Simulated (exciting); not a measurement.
# The F K edge of RbMgF₃: the core exciton

RbMgF₃, cubic, space group Pm3̄m (No. 221), a = 4.057 Å. The absorbing F atom has two Mg at 2.03 Å as nearest neighbours. The all-electron program exciting solved the Bethe–Salpeter equation for the F K edge on LDA bands, with 30 empty bands on 4 × 4 × 4 k-points and a Lorentzian half width of 0.45 eV. One curve leaves out the interaction between the excited electron and the core hole.

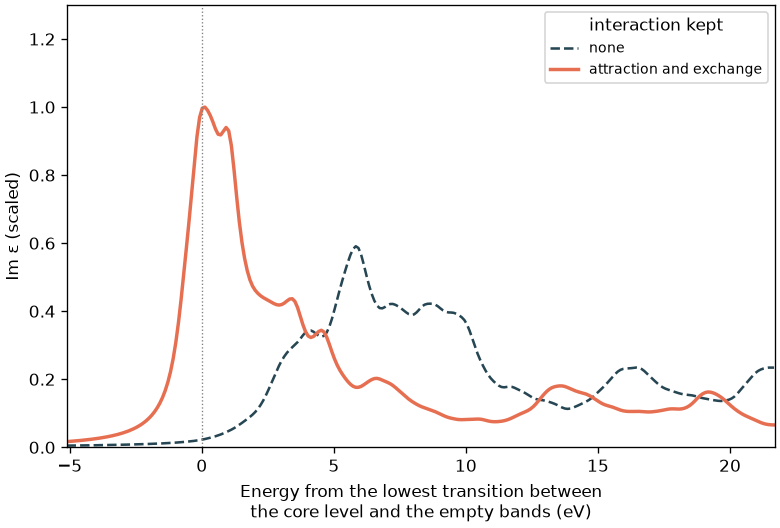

In the range drawn the curve without any interaction is highest at 5.8 eV, the one with the full interaction at 0.1 and 0.9 eV. Of the absorption drawn, the part below 3 eV rises from 6 to 51 %: the attraction between the electron and the hole moves weight down. The first bright line lies 0.6 eV below the plot's zero: there the electron is bound to the core hole, though the broadening merges the line with its neighbours. On 64 k-points such energies aren't converged. Fine structure above the first lines is partly a ripple of the mesh. Whether RbMgF₃ takes this structure at room conditions isn't tested here.

Unless a measurement is named, the values are calculated.

Measured cost of the runs behind these results (exciting, LDA, LAPW, RbMgF3, 5 atoms, k-mesh 4×4×4), on shared hosts:

| run | empty bands | hardware | wall time |
| --- | --- | --- | --- |
| SCF | – | 2 MPI ranks of Intel Xeon at 2.50GHz (Skylake/Cascade Lake) | 1.8 min |
| core-level BSE | 30 | 2 MPI ranks of Intel Xeon at 2.50GHz (Skylake/Cascade Lake) | 61 min |
| independent-particle core spectrum, from stored matrix elements | 30 | 2 threads of Intel Xeon at 2.50GHz (Skylake/Cascade Lake) | 4.5 s |

Each time is that of one step. Some steps read the files of earlier runs, which need not all be listed here.
